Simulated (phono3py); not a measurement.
# Thermal conductivity of ZnS

ZnS (space group F4̄3m, No. 216), with a = 5.389 Å. r²SCAN force constants from the unnamed code, conductivity by phono3py; third-order terms from a 3 × 3 × 3 supercell, between atoms up to 4.6 Å apart, 19 × 19 × 19 phonon wavevectors.

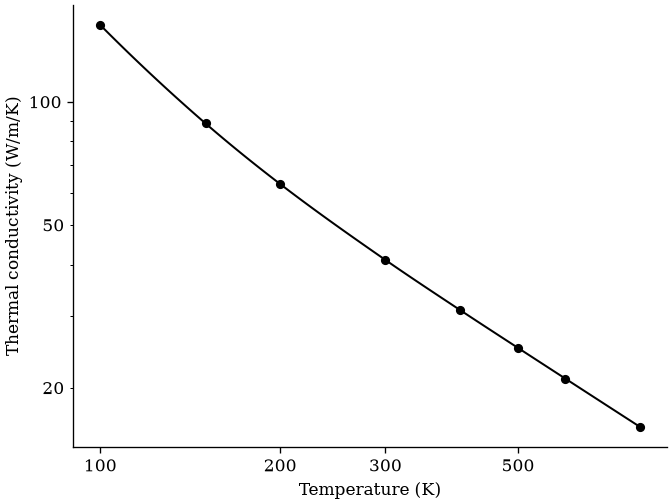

At 300 K the lattice conducts 41 W/m/K. From 300 K up the conductivity falls as T to the power −0.96, close to the 1/T that scattering between three phonons gives. Three-phonon scattering and scattering by natural isotopes are included in the relaxation-time approximation, which counts normal processes as resistive and so tends to lie low. Four-phonon processes, which would lower the values, aren't included, nor are surfaces and defects, which limit real samples at low temperature.

Values given without a source come from calculations.

Measured cost: 34 s on 8 threads of Arm Neoverse V1, shared host (phono3py, three-phonon scattering from given force constants, r2SCAN, ZnS, 2 atoms in the unit cell, supercell 6×6×6, third-order supercell 3×3×3, dense mesh 19×19×19). The earlier runs whose files it reads are not counted.
